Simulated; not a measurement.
# Phonon dispersion of Sr

Sr, hexagonal, space group P6₃/mmc (No. 194), with a = 4.187 Å and c = 13.725 Å. The phonons were computed with PBEsol by linear response on a 3 × 3 × 1 mesh of wavevectors (a plane-wave cutoff of 420 eV and 12 × 12 × 4 k-points), at the computed lattice constants. The density of states is smoothed a little.

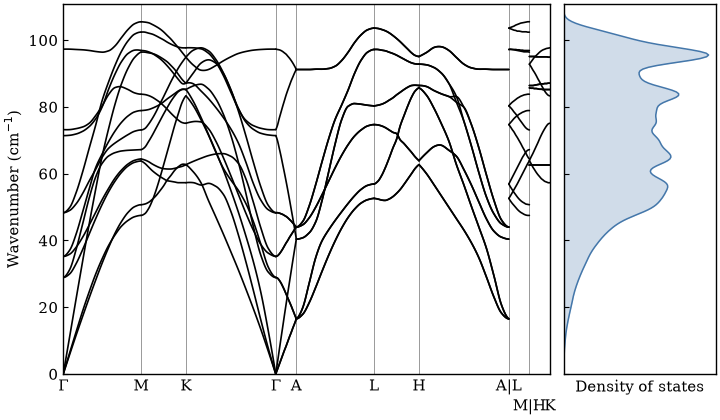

**What is the highest frequency on the path, in cm⁻¹ and in meV?** 106 cm⁻¹, which is 13.1 meV.

**Which of the acoustic branches coincide along a line from Γ?** Along Γ–A, for example, the two lowest branches coincide: they are the transverse acoustic pair, which reaches 16.5 cm⁻¹ at A.

**What do the slopes of the acoustic branches at Γ tell?** Next to Γ, towards M, the slopes of the three acoustic branches are 1.5, 1.7 and 2.9 km/s; these are the speeds of sound in that direction.

**How many atoms does the primitive cell hold, judging by the number of branches?** Four: there are 12 branches, three for each atom.

Sr normally takes another structure (Fm3̄m). Along one cell axis the force constants reach over a single cell, so the dispersion in that direction is only rough.

The underlying crystal structure is not the ambient form of Sr, or its cell was measured under non-ambient conditions.

Run time: 4.7 min on 2 threads of AMD EPYC 9R45 (Zen 5), shared host (DFPT phonons, PBEsol, Sr, 4 atoms, k-mesh 12×12×4, cutoff 420 eV, q-mesh 3×3×1).
